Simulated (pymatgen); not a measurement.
# X-ray and neutron powder patterns of MnF₃

MnF₃, orthorhombic, space group Pbam (No. 55); a = 5.403 Å, b = 5.595 Å and c = 3.871 Å (computed by DFT). The two patterns below are simulations from the same structure, for Cu Kα₁ radiation (1.5406 Å) and neutrons of 1.622 Å (without magnetic scattering). The axis d doesn’t depend on the wavelength, so lines of the same planes stand at the same place.

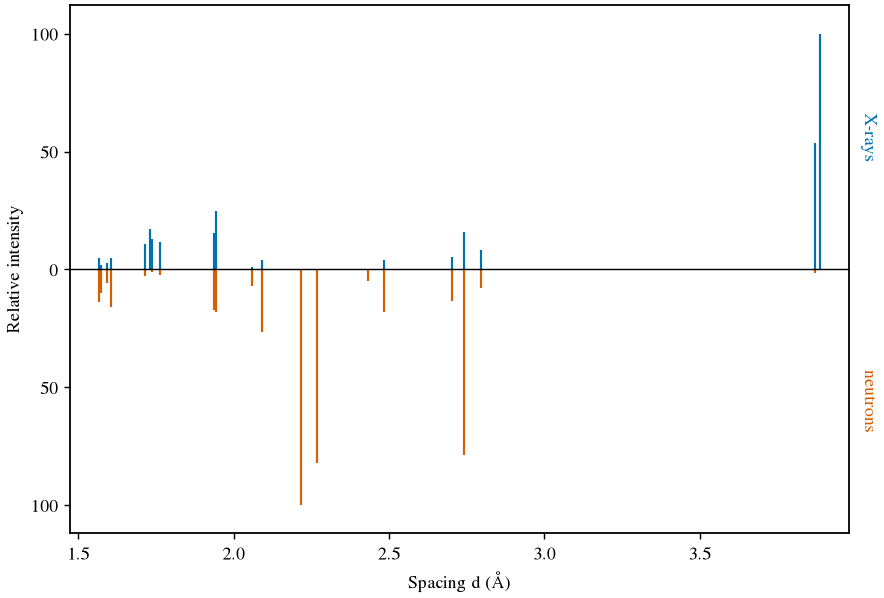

In the range that both cover, (110) (d = 3.887 Å) is the strongest line with X-rays and (201) (d = 2.216 Å) with neutrons. (111) goes from 16 % with X-rays to 79 % with neutrons. (001) goes from 53 % with X-rays to 1 % with neutrons. X-rays scatter from electrons, so Mn with 25 of them outweighs F with 9, and the atoms' scattering falls off towards small d. Neutrons scatter from nuclei, without such a fall-off, and with scattering lengths that have nothing to do with the number of electrons: −3.7 fm for Mn and 5.7 fm for F. The negative sign of Mn means a phase opposite to that of the other nuclei. Both patterns are scaled to their strongest line in the range shown; lines under about 1 % are missing. Whether MnF₃ takes this structure at room conditions isn't tested here.

Wall times of the underlying runs (pymatgen, MnF3), all on 1 thread of Arm Neoverse V2, shared host:

| run | wall time |
| --- | --- |
| X-ray powder pattern | 1.4 s |
| neutron powder pattern | 1.2 s |
